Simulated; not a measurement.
# The crystal structure of GaSb

GaSb in the cubic space group F4̄3m; a = 6.132 Å. The picture shows the structure after relaxing cell and atoms with r²SCAN.

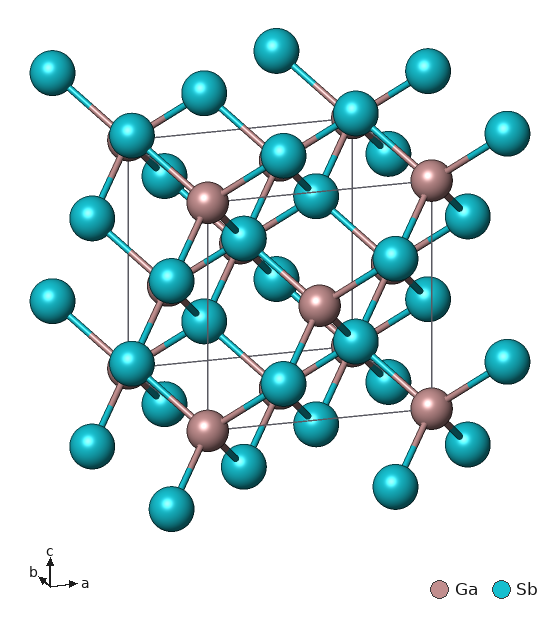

Thin lines mark the conventional cell. Atoms beyond the cell are drawn where they complete the neighbours of those inside.

## Questions

1. By how many Sb atoms is Ga surrounded, and in which shape?
2. And seen from Sb: to which atoms is it bound?
3. Which formula do these two numbers give?

## Answers

1. Four Sb, at the corners of a regular tetrahedron, 2.66 Å away.
2. To four Ga.
3. Each Ga has 4 bonds to Sb and each Sb has 4 to Ga, so there is 4/4 = 1 Sb for each Ga: GaSb.

Measured cost: 11 s on 4 threads of Arm Neoverse V2, shared host (cell relaxation, r2SCAN, GaSb, 2 atoms, k-mesh 10×10×10, cutoff 500 eV).
